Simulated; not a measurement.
# ε₂ of SnS₂: PBEsol, r²SCAN and LDA compared

Berndtite-2T (SnS₂), trigonal, space group P3̄m1 (No. 164), with a = 3.639 Å and c = 5.868 Å. The same cell was run with PBEsol, r²SCAN and LDA on 12 × 12 × 6 k-points with the bands interpolated in between, for independent particles. The plot shows ε₂ for a field across the optic axis.

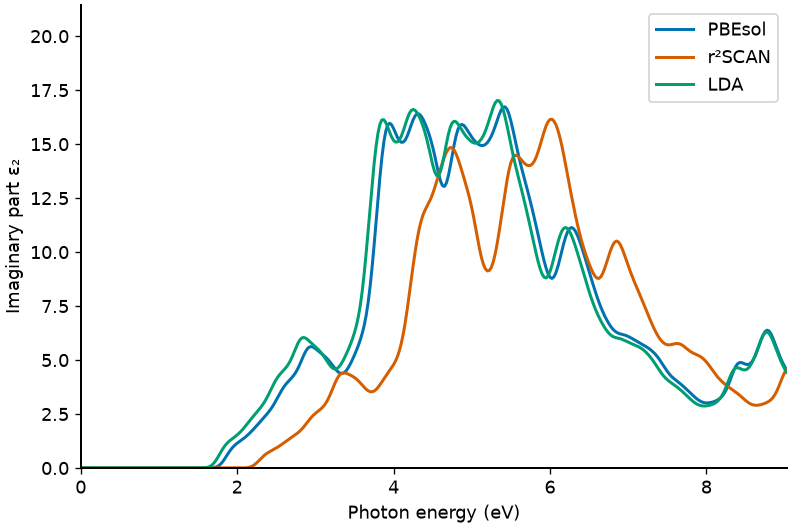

| functional | smallest vertical gap (eV) | ε∞, field across the optic axis |
| --- | --- | --- |
| PBEsol | 1.86 | 9.35 |
| r²SCAN | 2.28 | 7.87 |
| LDA | 1.72 | 9.70 |

r²SCAN opens the widest vertical gap, 2.28 eV, 0.56 eV more than LDA, and has the lowest ε∞. The attraction between electron and hole is left out; it would move strength to lower energies. Local fields are left out. With PBEsol the smallest gap of all, 1.33 eV, is indirect; the weak absorption that sets in there needs phonons and is missing here. All of these functionals as a rule give too small a gap. Spin–orbit coupling, sizeable for Sn, isn't included.

Values given without a source come from calculations.

What the underlying runs cost (SCF, optical response and bands, SnS2, 3 atoms, k-mesh 7×7×4, dense mesh 12×12×6), all on 4 threads of Intel Xeon at 2.50GHz (Skylake/Cascade Lake), shared host:

| level | cutoff | wall time |
| --- | --- | --- |
| PBEsol | 420 eV | 46 s |
| LDA | 420 eV | 47 s |
| r2SCAN | 500 eV | 78 s |
